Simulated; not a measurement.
# Band structure of NaCl

Halite (NaCl) (space group Fm3̄m, No. 225); a = 5.695 Å. These bands were calculated with the PBE functional (a plane-wave cutoff of 420 eV and 8 × 8 × 8 k-points). Dots are the computed points. Zero is the top of the valence band.

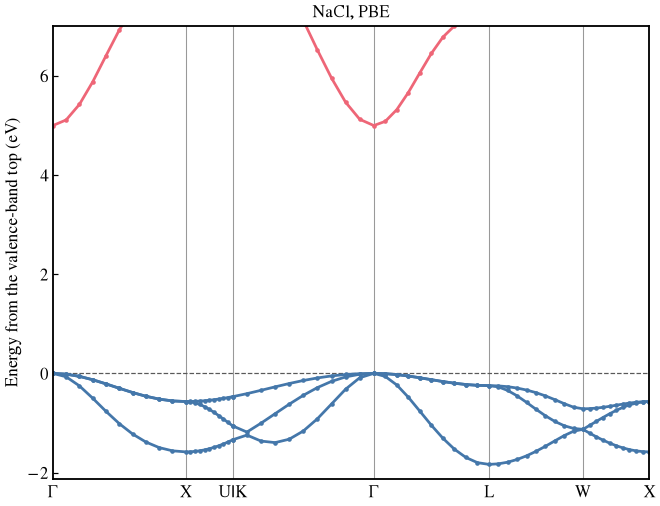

## Questions

1. Where on the path is the highest filled state?
2. Where is the bottom of the conduction band?
3. Is the gap on this path direct, and how large is it?

## Answers

1. At Γ.
2. At Γ.
3. Direct, 5.00 eV.

Gaps from PBE tend to fall short of measured ones, often by a third or more.

Run time: 7.5 s on 1 × NVIDIA H100 80GB HBM3 (shared by up to 6 runs) with 3 threads of AMD EPYC 7R13 (Zen 3), shared host (SCF and bands, PBE, NaCl, 2 atoms, k-mesh 8×8×8, cutoff 420 eV).
